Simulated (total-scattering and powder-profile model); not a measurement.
# A simulated diffractometer scan of Cu₃SbS₄

Cu₃SbS₄ in the tetragonal space group I4̄2m; a = 5.391 Å and c = 10.763 Å. The scan is simulated, not measured: kinematic lines for Cu Kα₁ radiation, an instrument's peak width, crystallites of 60 nm and a microstrain of 0.02 %, a background and counting noise; each point is the mean of four steps.

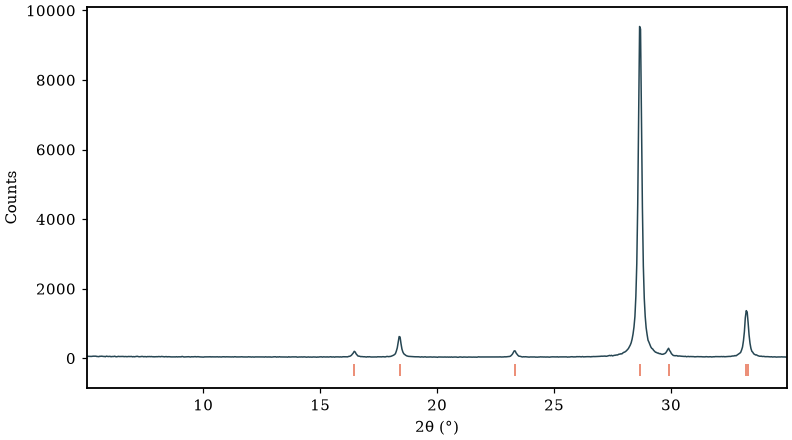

The ticks mark the lines that reach 0.4 % of the strongest. Of the four that reach 3 % of the strongest, three form maxima of their own and one merges with a neighbour. The highest peak, at 28.67°, is (112) with d = 3.111 Å.

Wall times in the study that this comes from, which may hold more runs than are used here (pymatgen, X-ray powder pattern, Cu3SbS4): 3 runs, 1.1 to 1.4 s each, on 1 thread of Arm Neoverse V2, shared host.
